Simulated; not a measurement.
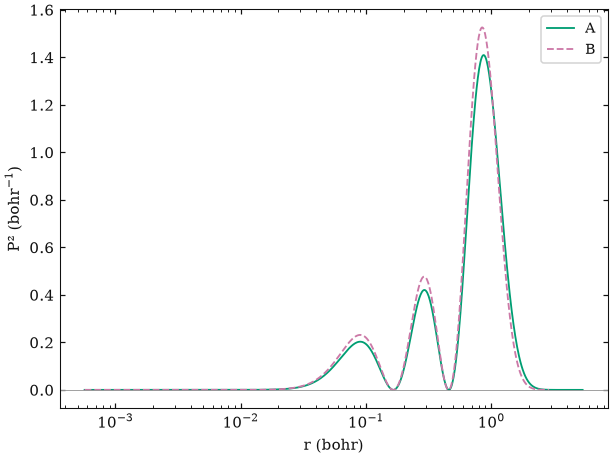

Two charge states of radium were computed: Ra¹³⁺ in [Kr] 4d10 4f14 5s1 5p6 5d8 (high spin); Ra⁸⁺ in [Xe] 4f14 5d9 6s2 6p1 (high spin). Computed with the in-house radial solver: scalar-relativistic Kohn-Sham, BLYP, spin-polarised, spherical densities, finite nucleus.

The plot shows P² of the 5d up orbital in both runs (large components where relativistic).

Question: Which curve belongs to which run?

Answer: A is Ra⁸⁺ in [Xe] 4f14 5d9 6s2 6p1 (high spin) (⟨r⟩ = 0.965 bohr, eigenvalue −169.4 eV); B is Ra¹³⁺ in [Kr] 4d10 4f14 5s1 5p6 5d8 (high spin) (⟨r⟩ = 0.914 bohr, eigenvalue −270.3 eV). Fewer electrons screen less, so the orbital shrinks.

Time and hardware: of two timed runs behind this, the shorter needed 0.34 s of wall time and the longer 0.39 s, on one thread (processor not recorded).
